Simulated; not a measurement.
# Real and imaginary parts of ε for CdTe

CdTe, cubic, space group F4̄3m (No. 216), a = 6.410 Å. The run used PBE, from independent transitions between the bands, on a mesh of 6 × 6 × 6 k-points, with Gaussian lines of 0.17 eV full width.

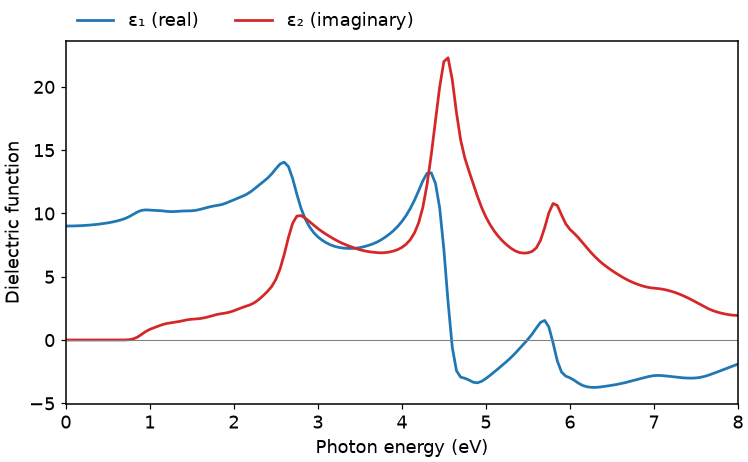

**What refractive index does the plot give for light well below the gap?** √9.00 = 3.00.

**At which photon energy is ε₂ largest?** At 4.5 eV.

Weak waves in the curves can still stem from the k-mesh. The attraction between electron and hole is left out; it would move strength to lower energies. Local fields are left out too. PBE as a rule gives too small a gap, while the missing spin–orbit coupling, sizeable for Te, as a rule widens it.

Unless a measurement is named, the values are calculated.

The run (SCF and optical response, PBE, CdTe, 2 atoms, k-mesh 7×7×7, cutoff 420 eV, dense mesh 6×6×6) took 6.2 s on 4 threads of Arm Neoverse V2, shared host.
